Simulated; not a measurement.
# Th2TeN2: doping and the phonons

Aim: how do added electrons or holes change the phonons of Th2TeN2?

Method: DFT PBEsol, scalar-relativistic, plane waves, PAW.

## (1) Starting point

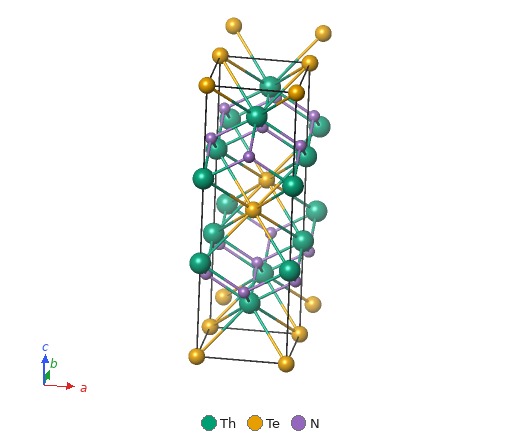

The cell as given, slightly off an axis (thorium teal, tellurium orange, nitrogen purple). 1×2×1 cells are drawn. This picture shows the conventional cell, with its axes. Some periodic images of atoms are drawn too.

## (2) The cell as tabulated

The cell keeps its given size, so that the results do not carry the functional's error in volume. The ions relax in it.

Contents of input.yaml:

```yaml
crystal:
  lattice:
    - [-2.04695, 2.04695, 6.507]
    - [2.04695, -2.04695, 6.507]
    - [2.04695, 2.04695, -6.507]
  atoms:
    - { symbol: Th, position: [0.344, 0.344, 0.0] }
    - { symbol: Th, position: [0.656, 0.656, 0.0] }
    - { symbol: Te, position: [0.0, 0.0, 0.0] }
    - { symbol: "N", position: [0.25, 0.75, 0.5] }
    - { symbol: "N", position: [0.75, 0.25, 0.5] }
kpoints:
  mp_grid: { grid: [10, 10, 10] }
hamiltonian:
  xc: pbesol
scf:
  occupations: { method: gaussian, width: 0.02 }
output:
  forces: true
  stress: true
  eigenvalues: true
  populations: true
relax:
  adjacent_minimum: "off"
  f_tol: 0.001
  max_steps: 60
```

Command:

```console
> dft run input.yaml --threads 4 --pin off --max-ram 9216MiB --backend cpu --events-out ev --progress --plain --runs-dir out
```

Numbers of over 12 decimals in the logs are rounded to 6 here.

What it wrote:

```text
Warning: output.stress: scf.convergence.dr2_threshold = 1e-9 eV (the default of a walk held to its f_tol) is looser than the 5e-10 eV advised for a printed stress (1e-10 eV for each atom of the cell: 5). What an SCF threshold leaves in a stress goes as its square root, and in the free energy as the threshold itself, and one threshold admits the most on a small cell: [figures from the program's tests cut] Every solve  [...]
basis.fft_grid_basis auto: the FFT boxes are laid along the combinations [[1, 0, 1], [0, 1, 1], [0, 0, 1]] of the cell's own vectors, 4.094, 4.094 and 7.122 Å long. The dense box has 30×30×48 points. Along the cell's own vectors, as sized, it would have 48×48×48, 2.56 times as many. Of the 16 symmetry operations that the crystal satisfies within crystal.symmetry.tolerance (time reversal apart; of a slab, those that k [...]
Th: projections on atomic orbitals take those of the free atom [Xe 4f14 5d10] 5f0 6s2 6p6 6d2 7s2, of charge +0.00 (hamiltonian.pseudopotentials.projection_atoms); the dataset's partial waves leave at most 9.8e-5 of an orbital's norm unspanned inside its sphere
Engine: dft, aarch64-unknown-linux-gnu
Pseudopotentials: kind: paw
Pseudopotential: Th, paw, valence charge 12, recommended cutoff 420 eV (normal), Th.paw
Pseudopotential: Te, paw, valence charge 16, recommended cutoff 420 eV (normal), Te.paw
Pseudopotential: N, paw, valence charge 5, recommended cutoff 420 eV (normal), N.paw
Functional definition: PBEsol
  exchange = pbesol_x
  correlation = pbesol_c
Crystal: 5 atoms, lattice volume = 109.057 Å³
Basis set: ecut = 420 eV, 2137 PW (Γ), FFT grids on a1+a3, a2+a3, a3, exchange–correlation on 60×60×96 points (8 copies of the dense FFT grid, shifted against one another)
Bands: 30, of which v1, the nominal top of the filled ones, is band 25 counted from 1 (24 counted from 0)
Symmetry: 16 space group operations
Space group: I4/mmm (ITA 139), of the structure as read, at distance tolerance 4.8e-5 Å
k-points: 102 of 1000
Non-local potential: Th, projectors of the file, l = 0: 3, l = 1: 2, l = 2: 2, l = 3: 3
Non-local potential: Te, projectors of the file, l = 0: 2, l = 1: 2, l = 2: 2, l = 3: 2
Non-local potential: N, projectors of the file, l = 0: 2, l = 1: 2, l = 2: 1
PAW form: soft (Blöchl's): semilocal exchange-correlation on the pseudo side does not see the compensation charge
PAW frozen core: Th, regenerated for the run's functional, and the local potential with it (the file was generated under x = pbe(κ = 0.804, μ = 0.219515), c = pbe(β = 0.066725))
PAW frozen core: Te, regenerated for the run's functional, and the local potential with it (the file was generated under x = pbe(κ = 0.804, μ = 0.219515), c = pbe(β = 0.066725))
PAW frozen core: N, regenerated for the run's functional, and the local potential with it (the file was generated under x = pbe(κ = 0.804, μ = 0.219515), c = pbe(β = 0.066725))
PAW one-centre angular grid: Th, 590 points (default); XC on 64 Gauss nodes
PAW one-centre angular grid: Te, 590 points (default); XC on 64 Gauss nodes
PAW one-centre angular grid: N, 110 points (default); XC on 64 Gauss nodes
Initial density: superposition of atomic densities (neutral atoms: chi_scale 0, normalization atom), corrected by the library's trained network
Initial wavefunctions: pseudopotential atomic-orbital guess
Functional: x = pbesol(κ = 0.804, μ = 0.123457), c = pbesol(β = 0.046)
SCF iter   1: F=—  HF=-33779.859743 eV  |F-HF|=—  |Δ(HF+E_count)|=         —  Δρ=1.05e-2  dr2=1.36e-1  ethr=1.77e-3  ⟨swp⟩=7.4  Hψ=14740  notcnv=0
preconditioner: auto → Resta (q_TF=auto, 2.396 Å⁻¹)  ε∞=4.8  [insulator: Δε(μ)=1.085 eV  Ē_g=10.980 eV  σ=0.020 eV  W_gap=1.00  n_scr=32 (ndim 8)  ℏωp=21.3 eV  f_vac=0.000  D(μ)=0.00/eV (n_scr^D=0)  ε∞_Penn≈4.8]
SCF iter   2: F=—  HF=-33779.837513 eV  |F-HF|=—  |Δ(HF+E_count)|=   2.22e-2  Δρ=3.95e-3  dr2=1.73e-2  ethr=2.71e-4  ⟨swp⟩=3.2  Hψ=5830  notcnv=0  defer=102
SCF iter   3: F=—  HF=-33779.835540 eV  |F-HF|=—  |Δ(HF+E_count)|=   1.97e-3  Δρ=1.74e-3  dr2=2.29e-3  ethr=3.46e-5  ⟨swp⟩=3.0  Hψ=4813  notcnv=0  defer=102
SCF iter   4: F=—  HF=-33779.836163 eV  |F-HF|=—  |Δ(HF+E_count)|=   6.23e-4  Δρ=2.46e-4  dr2=6.37e-5  ethr=4.59e-6  ⟨swp⟩=2.1  Hψ=4570  notcnv=0  defer=102
SCF iter   5: F=—  HF=-33779.836197 eV  |F-HF|=—  |Δ(HF+E_count)|=   3.36e-5  Δρ=5.16e-5  dr2=3.13e-6  ethr=1.27e-7  ⟨swp⟩=2.2  Hψ=4888  notcnv=0  defer=102
SCF iter   6: F=—  HF=-33779.836198 eV  |F-HF|=—  |Δ(HF+E_count)|=   1.25e-6  Δρ=9.45e-6  dr2=1.02e-7  ethr=6.25e-9  ⟨swp⟩=2.2  Hψ=4492  notcnv=0  defer=102
SCF iter   7: F=-33779.836198 eV  HF=-33779.836198 eV  |F-HF|=8.22e-10  |Δ(HF+E_count)|=   4.12e-8  Δρ=1.66e-6  dr2=2.96e-9  ethr=2.00e-10  ⟨swp⟩=12.7  Hψ=14553  notcnv=0
SCF 1 converged in 7 iterations: F = -33779.836198 eV  dr2 = 2.96e-9
  greatest PAW one-centre occupation: 0.998 electrons in one spin orbital (limit 2), on the Te atom at site 2 (counted from 0), in its partial waves of l = 2
relax step   1: F+E_penalty+E_count = -33779.83619784 eV  Δ(F+E_penalty+E_count) = +0.000e0 eV  max|allowed force component| = 2.433e0 eV/Å  Δτ_max = 0.0000 Å  (7 SCF iters, dr2 threshold 1.00e-7 eV, accepted)
Initial density: handed on by an earlier stage of this run
Initial wavefunctions: those handed on with the density
iter 1 solved again at ethr=1.04e-3 eV; its pass at ethr=3.10e-3 eV (dr2=5.22e-1 eV) is discarded
SCF iter   1: F=—  HF=-33779.893056 eV  |F-HF|=—  |Δ(HF+E_count)|=         —  Δρ=2.23e-2  dr2=5.27e-1  ethr=1.04e-3  ⟨swp⟩=1.2  Hψ=19427  notcnv=0  defer=57
preconditioner: auto → Resta (q_TF=auto, 2.396 Å⁻¹)  ε∞=4.4  [insulator: Δε(μ)=1.592 eV  Ē_g=11.513 eV  σ=0.020 eV  W_gap=1.00  n_scr=32 (ndim 8)  ℏωp=21.3 eV  f_vac=0.000  D(μ)=0.00/eV (n_scr^D=0)  ε∞_Penn≈4.4]
SCF iter   2: F=—  HF=-33779.793361 eV  |F-HF|=—  |Δ(HF+E_count)|=   9.97e-2  Δρ=8.27e-3  dr2=4.94e-2  ethr=1.04e-3  ⟨swp⟩=3.0  Hψ=4781  notcnv=0  defer=59
SCF iter   3: F=—  HF=-33779.784751 eV  |F-HF|=—  |Δ(HF+E_count)|=   8.61e-3  Δρ=4.24e-3  dr2=1.18e-2  ethr=9.89e-5  ⟨swp⟩=3.6  Hψ=5982  notcnv=0  defer=102
SCF iter   4: F=—  HF=-33779.784302 eV  |F-HF|=—  |Δ(HF+E_count)|=   4.50e-4  Δρ=1.87e-3  dr2=2.46e-3  ethr=2.36e-5  ⟨swp⟩=2.3  Hψ=3436  notcnv=0  defer=102
SCF iter   5: F=—  HF=-33779.784167 eV  |F-HF|=—  |Δ(HF+E_count)|=   1.35e-4  Δρ=4.12e-4  dr2=1.26e-4  ethr=4.92e-6  ⟨swp⟩=2.8  Hψ=5212  notcnv=0  defer=102
SCF iter   6: F=-33779.784170 eV  HF=-33779.784171 eV  |F-HF|=4.58e-7  |Δ(HF+E_count)|=   3.89e-6  Δρ=4.99e-5  dr2=2.22e-6  ethr=2.00e-7  ⟨swp⟩=12.1  Hψ=18228  notcnv=0
SCF 2 converged in 6 iterations: F = -33779.784170 eV  dr2 = 2.22e-6
relax step   2: F+E_penalty+E_count = -33779.78417021 eV  Δ(F+E_penalty+E_count) = +5.203e-2 eV  max|allowed force component| = 2.801e0 eV/Å  Δτ_max = 0.1950 Å  (6 SCF iters, dr2 threshold 1.00e-4 eV, rejected (line search))
SCF iter   1: F=—  HF=-33780.095061 eV  |F-HF|=—  |Δ(HF+E_count)|=         —  Δρ=1.17e-2  dr2=1.47e-1  ethr=2.77e-3  ⟨swp⟩=7.0  Hψ=11447  notcnv=0  defer=1
preconditioner: auto → Resta (q_TF=auto, 2.396 Å⁻¹)  ε∞=4.6  [insulator: Δε(μ)=1.464 eV  Ē_g=11.194 eV  σ=0.020 eV  W_gap=1.00  n_scr=32 (ndim 8)  ℏωp=21.3 eV  f_vac=0.000  D(μ)=0.00/eV (n_scr^D=0)  ε∞_Penn≈4.6]
SCF iter   2: F=—  HF=-33780.070019 eV  |F-HF|=—  |Δ(HF+E_count)|=   2.50e-2  Δρ=4.47e-3  dr2=1.48e-2  ethr=2.95e-4  ⟨swp⟩=2.5  Hψ=5573  notcnv=0  defer=101
SCF iter   3: F=—  HF=-33780.067378 eV  |F-HF|=—  |Δ(HF+E_count)|=   2.64e-3  Δρ=2.31e-3  dr2=3.29e-3  ethr=2.96e-5  ⟨swp⟩=3.2  Hψ=4960  notcnv=0  defer=102
SCF iter   4: F=—  HF=-33780.067167 eV  |F-HF|=—  |Δ(HF+E_count)|=   2.11e-4  Δρ=1.01e-3  dr2=6.66e-4  ethr=6.57e-6  ⟨swp⟩=2.1  Hψ=3361  notcnv=0  defer=102
SCF iter   5: F=—  HF=-33780.067120 eV  |F-HF|=—  |Δ(HF+E_count)|=   4.74e-5  Δρ=2.19e-4  dr2=3.15e-5  ethr=1.33e-6  ⟨swp⟩=2.4  Hψ=5027  notcnv=0  defer=102
SCF iter   6: F=—  HF=-33780.067132 eV  |F-HF|=—  |Δ(HF+E_count)|=   1.24e-5  Δρ=3.08e-5  dr2=7.64e-7  ethr=6.30e-8  ⟨swp⟩=2.9  Hψ=5457  notcnv=0  defer=102
SCF iter   7: F=-33780.067132 eV  HF=-33780.067132 eV  |F-HF|=8.62e-9  |Δ(HF+E_count)|=   7.99e-8  Δρ=4.13e-6  dr2=1.67e-8  ethr=2.00e-10  ⟨swp⟩=13.6  Hψ=16590  notcnv=0
SCF 3 converged in 7 iterations: F = -33780.067132 eV  dr2 = 1.67e-8
relax step   3: F+E_penalty+E_count = -33780.06713193 eV  Δ(F+E_penalty+E_count) = -2.309e-1 eV  max|allowed force component| = 4.177e-2 eV/Å  Δτ_max = 0.0951 Å  (7 SCF iters, dr2 threshold 1.00e-7 eV, accepted)
[...]
relax step   4: F+E_penalty+E_count = -33780.06719615 eV  Δ(F+E_penalty+E_count) = -6.422e-5 eV  max|allowed force component| = 1.705e-3 eV/Å  Δτ_max = 0.0015 Å  (5 SCF iters, dr2 threshold 1.09e-7 eV, accepted)
[...]
relax step   5: F+E_penalty+E_count = -33780.06719615 eV  Δ(F+E_penalty+E_count) = -2.838e-10 eV  max|allowed force component| = 1.692e-3 eV/Å  Δτ_max = 0.0000 Å  (3 SCF iters, accepted)
SCF iter   1: F=—  HF=-33780.067185 eV  |F-HF|=—  |Δ(HF+E_count)|=         —  Δρ=1.21e-5  dr2=1.63e-7  ethr=2.80e-9  ⟨swp⟩=3.0  Hψ=10173  notcnv=0  defer=83
preconditioner: auto → Resta (q_TF=auto, 2.396 Å⁻¹)  ε∞=4.6  [insulator: Δε(μ)=1.570 eV  Ē_g=11.251 eV  σ=0.020 eV  W_gap=1.00  n_scr=32 (ndim 8)  ℏωp=21.3 eV  f_vac=0.000  D(μ)=0.00/eV (n_scr^D=0)  ε∞_Penn≈4.6]
SCF iter   2: F=—  HF=-33780.067196 eV  |F-HF|=—  |Δ(HF+E_count)|=   1.09e-5  Δρ=4.68e-6  dr2=1.78e-8  ethr=3.26e-10  ⟨swp⟩=2.0  Hψ=5088  notcnv=0  defer=83
SCF iter   3: F=—  HF=-33780.067196 eV  |F-HF|=—  |Δ(HF+E_count)|=   3.37e-9  Δρ=2.40e-6  dr2=3.64e-9  ethr=3.55e-11  ⟨swp⟩=2.0  Hψ=4789  notcnv=0  defer=83
SCF iter   4: F=-33780.067196 eV  HF=-33780.067196 eV  |F-HF|=1.46e-11  |Δ(HF+E_count)|=  2.04e-10  Δρ=6.30e-7  dr2=2.62e-10  ethr=2.00e-12  ⟨swp⟩=8.0  Hψ=13907  notcnv=0
SCF 6 converged in 4 iterations: F = -33780.067196 eV  dr2 = 2.62e-10
relax step   6: F+E_penalty+E_count = -33780.06719623 eV  Δ(F+E_penalty+E_count) = -7.457e-8 eV  max|allowed force component| = 8.915e-4 eV/Å  Δτ_max = 0.0001 Å  (4 SCF iters, accepted)
SCF converged after 4 iterations
Free energy (F): -33780.067196 eV
Harris-Foulkes:  -33780.067196 eV  (|F-HF|=1.46e-11)
Internal energy: -33780.067196 eV  (E = F + TS)
E sigma→0 (E₀):  -33780.067196 eV
Fermi energy:    12.998369 eV
--- Per-component energies (eV) ---
  E_band       = -202.561109
  E_kinetic    = 898.056808
  E_local      = -2319.061639  (includes V_loc(G=0)·N_el)
  E_nonlocal   = 105.551601
  E_hartree    = 1121.922557
  E_xc         = -1017.411046
  E_vxc        = -615.727796  (∫ρ·V_xc dr)
  E_paw        = -28578.462705  (= ΣΔE_a)
  E_vpaw       = -515.225382  (= ΣTr[D̂ρ^β])
  E_aug_tail   = -0.000022  (compensation charges beyond the density's cutoff)
  E_ewald      = -3991.368421
  E_core_change = 0.705670  (= ΣΔE_core)
  E_smearing   = -0.000000  (= −TS)
  E_closure    = -0.000000  (closes the sum)
  Σ components = -33780.067196   (vs F -33780.067196, Δ=0.00e0)
--- Forces (eV/Å), atoms counted from 1 ---
  atom   1  Th     0.00000000     0.00000000    -0.00089146
  atom   2  Th     0.00000000     0.00000000     0.00089146
  atom   3  Te    -0.00000000     0.00000000     0.00000000
  atom   4  N     -0.00000000     0.00000000     0.00000000
  atom   5  N     -0.00000000     0.00000000     0.00000000
  max |Σ_I F_I| component: 8.67e-18 eV/Å
--- Stress (GPa, compression-positive) ---
       -2.397647       0.000000       0.000000
        0.000000      -2.397647       0.000000
        0.000000       0.000000      -1.547283
  P = ⅓ Tr σ = -2.1142 GPa (-21.142 kbar)
--- Band table (eV; the first three rows and the last of 102) ---
  k-point 0: bands = [... 21 lower, 10.2493, 11.4870, 12.2131, 12.2131, 13.7834, 14.7002, 14.8162, 14.8716, ... 1 higher]
  k-point 1: bands = [... 21 lower, 10.3684, 11.4489, 11.4893, 11.8846, 14.0534, 14.8807, 15.0788, 15.1073, ... 1 higher]
  k-point 2: bands = [... 21 lower, 10.3896, 10.5044, 11.1911, 11.5486, 14.3047, 14.9606, 15.0389, 15.1507, ... 1 higher]
  k-point 101: bands = [... 21 lower, 10.7039, 10.7039, 11.7989, 11.7989, 13.8807, 13.9125, 14.8718, 15.4560, ... 1 higher]
--- Relaxed structure (6 steps of the walk, 5 accepted, 0 SCFs on fresh bases) ---
  F+E_penalty+E_count = -33780.06719623 eV   max|allowed force component| = 8.915e-4 eV/Å
  atoms:
    - { symbol: Th, position: [0.336816, 0.336816, 0] }
    - { symbol: Th, position: [0.663184, 0.663184, 0] }
    - { symbol: Te, position: [-2.132747473154212e-19, -2.132747473154212e-19, 0] }
    - { symbol: N, position: [0.25, 0.75, 0.5] }
    - { symbol: N, position: [0.75, 0.25, 0.5] }
--- Löwdin populations: 5 sites ---
  site symbol       q [e]
     0     Th     11.3786
     1     Th     11.3786
     2     Te     16.2923
     3      N      5.4267
     4      N      5.4267
  spilling = 0.001939 (of n_electrons = 50.000000)
```

Wall time 27 s (4 threads of Arm Neoverse V2, shared host); peak memory 0.63 GiB.

Step by step:

| step | energy less that of the first step (eV) | largest force component (eV/Å) |
| --- | --- | --- |
| 1 | 0.0000 | 2.4333 |
| 2 | 0.0520 | 2.8012 |
| 3 | -0.2309 | 0.0418 |
| 4 | -0.2310 | 0.0017 |
| 5 | -0.2310 | 0.0017 |
| 6 | -0.2310 | 0.0009 |

Relaxation step 2 was tried and not accepted.

Forces are held to the 16 operations that the run works with; a distortion that breaks them can't arise in this run.

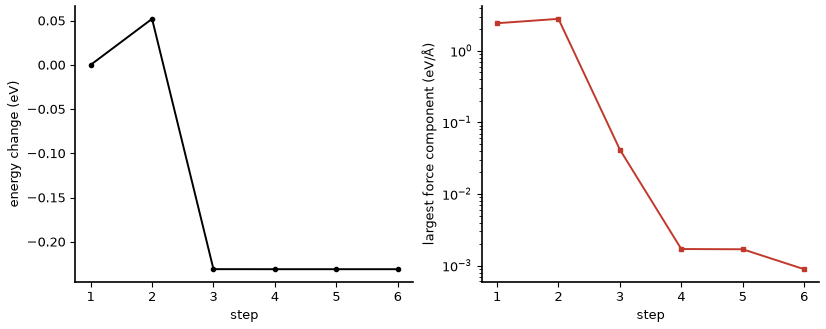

Energy and largest force along the relaxation.

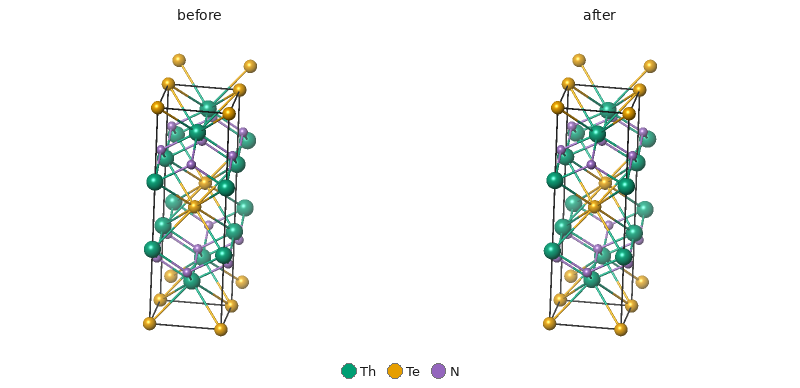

Before and after, at one scale.

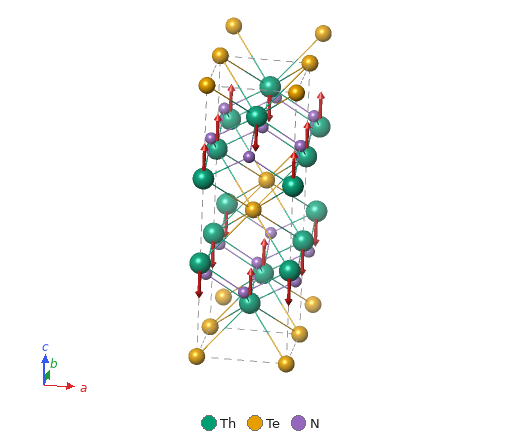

Displacements in the relaxation, exaggerated; the longest in the cell stands for 0.09 Å. 1×2×1 conventional cells are drawn. Some periodic images of atoms are drawn too.

The atoms that moved most (Å):

| atom | dx | dy | dz | length |
| --- | --- | --- | --- | --- |
| Th1 | 0.000 | 0.000 | -0.093 | 0.093 |
| Th2 | 0.000 | 0.000 | 0.093 | 0.093 |

Final coordinates:

```xyz
5
Lattice="-2.0469 2.0469 6.5070 2.0469 -2.0469 6.5070 2.0469 2.0469 -6.5070" Properties=species:S:1:pos:R:3 pbc="T T T"
Th    0.0000    0.0000    4.3833
Th    0.0000    0.0000    8.6307
Te    0.0000    0.0000    0.0000
N     2.0469    0.0000    3.2535
N     0.0000    2.0469    3.2535
```

This step gave:

```
free energy                         : -33780.0672 eV
pressure                            : -2.114 GPa
energy per atom                     : -6756.0134 eV
volume per atom                     : 21.81 Å³/atom
VBM k                               : 0, 0, 0
CBM k                               : 0, 0, 0
gap on the ground-state mesh        : 1.570 eV
direct gap on the ground-state mesh : 1.570 eV
```

The relaxation ends 46 meV an atom lower, with a largest force component of 8.9e-4 eV/Å.

## (3) Self-consistent run, charge -0.2 e/cell

A single point: the atoms stay put, and the electrons are solved self-consistently.

input.yaml, the sections that differ from step 2:

```yaml
crystal:
  lattice:
    - [-2.04695, 2.04695, 6.507]
    - [2.04695, -2.04695, 6.507]
    - [2.04695, 2.04695, -6.507]
  atoms:
    - { symbol: Th, position: [0.3368163338, 0.3368163338, 0.0] }
    - { symbol: Th, position: [0.6631836662, 0.6631836662, 0.0] }
    - { symbol: Te, position: [0.0, 0.0, 0.0] }
    - { symbol: "N", position: [0.25, 0.75, 0.5] }
    - { symbol: "N", position: [0.75, 0.25, 0.5] }
total_charge: -0.2
scf:
  occupations: { method: fermi_dirac, width: 0.026 }
  n_extra_bands: 11
# kpoints, hamiltonian, output: as in step 2
# relax: removed
```

What it wrote:

```text
[...]
Crystal: 5 atoms, lattice volume = 109.057 Å³
Basis set: ecut = 420 eV, 2137 PW (Γ), FFT grids on a1+a3, a2+a3, a3, exchange–correlation on 60×60×96 points (8 copies of the dense FFT grid, shifted against one another)
Bands: 37, of which v1, the nominal top of the filled ones, is band 25 counted from 1 (24 counted from 0)
Symmetry: 16 space group operations
[...]
k-points: 102 of 1000
[...]
SCF iter   1: F=—  HF=-33777.388820 eV  |F-HF|=—  |Δ(HF+E_count)|=         —  Δρ=1.59e-2  dr2=4.25e-1  ethr=1.77e-3  ⟨swp⟩=7.6  Hψ=17351  notcnv=0  defer=3
[...]
SCF iter   9: F=-33777.279801 eV  HF=-33777.279801 eV  |F-HF|=3.71e-10  |Δ(HF+E_count)|=   1.00e-8  Δρ=1.68e-6  dr2=4.21e-9  ethr=1.99e-10  ⟨swp⟩=11.7  Hψ=19657  notcnv=0
SCF 1 converged in 9 iterations: F = -33777.279801 eV  dr2 = 4.21e-9
[...]
SCF converged after 9 iterations
Free energy (F): -33777.279801 eV
[...]
Internal energy: -33777.272570 eV  (E = F + TS)
E sigma→0 (E₀):  -33777.276186 eV
Entropy (-TS):   -0.007231 eV (-1.446 meV/atom)
Fermi energy:    13.996439 eV
[...]
--- Forces (eV/Å), atoms counted from 1 ---
  atom   1  Th     0.00000000    -0.00000000     0.14874094
  atom   2  Th    -0.00000000    -0.00000000    -0.14874094
  atom   3  Te     0.00000000     0.00000000     0.00000000
  atom   4  N     -0.00000000    -0.00000000     0.00000000
  atom   5  N      0.00000000     0.00000000     0.00000000
  max |Σ_I F_I| component: 5.55e-17 eV/Å
--- Stress (GPa, compression-positive) ---
       -3.059307      -0.000000       0.000000
       -0.000000      -3.059307       0.000000
        0.000000      -0.000000      -3.180324
  P = ⅓ Tr σ = -3.0996 GPa (-30.996 kbar)
--- Band table (eV; the first three rows and the last of 102) ---
  k-point 0: bands = [... 21 lower, 10.2104, 11.4370, 12.1945, 12.1945, 13.8070, 14.6942, 14.7994, 14.8301, ... 8 higher]
  k-point 1: bands = [... 21 lower, 10.3340, 11.3979, 11.4778, 11.8616, 14.0671, 14.8638, 15.0446, 15.1024, ... 8 higher]
  k-point 2: bands = [... 21 lower, 10.3707, 10.4987, 11.1397, 11.5087, 14.3192, 14.9623, 15.0219, 15.1290, ... 8 higher]
  k-point 101: bands = [... 21 lower, 10.6510, 10.6510, 11.7838, 11.7838, 13.8976, 13.9026, 14.8301, 15.4512, ... 8 higher]
--- Löwdin populations: 5 sites ---
  site symbol       q [e]
     0     Th     11.4548
     1     Th     11.4548
     2     Te     16.3002
     3      N      5.4392
     4      N      5.4392
  spilling = 0.002229 (of n_electrons = 50.200000)
```

Run time: 7.1 s. Hardware: 4 threads; peak memory 0.65 GiB.

In the SCF lines HF is the Harris–Foulkes energy and dr2 the Hartree energy of the density residual, in eV; the loop may stop once dr2 is under the threshold and the program's other checks hold. Hψ counts applications of the Hamiltonian.

Numbers from this step:

```
free energy             : -33777.2798 eV
energy at zero smearing : -33777.2762 eV
smearing term TS        : 0.007231 eV
energy per atom         : -6755.4552 eV
```

Force by atom:

| atom | x (eV/Å) | y (eV/Å) | z (eV/Å) | size |
| --- | --- | --- | --- | --- |
| Th1 | 0.000 | 0.000 | 0.149 | 0.149 |
| Th2 | 0.000 | 0.000 | -0.149 | 0.149 |
| Te3 | 0.000 | 0.000 | 0.000 | 0.000 |
| N4 | 0.000 | 0.000 | 0.000 | 0.000 |
| N5 | 0.000 | 0.000 | 0.000 | 0.000 |

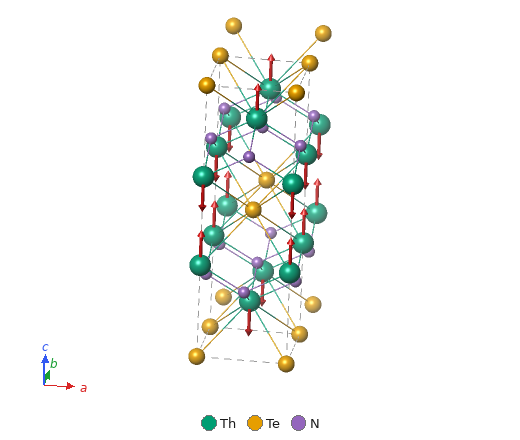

Force as arrows, the longest 0.149 eV/Å. 1×2×1 conventional cells are drawn. Some periodic images of atoms are drawn too.

The largest force, 0.15 eV/Å, shows that the atoms would still move at this level, mesh and basis.

[end of part 1 of 2]

[Launcher and loader lines and one remark on files are left out of these logs.]

[Logs are printed without paths, hosts, clocks, repeated set-up lines and the standing remarks that a program may print on its own settings, such as how far it seeks lower states.]

[Hosts, paths, dates, database ids (printed as entryN), source tags and the programs' standing remarks are cut or masked in the printed files.]
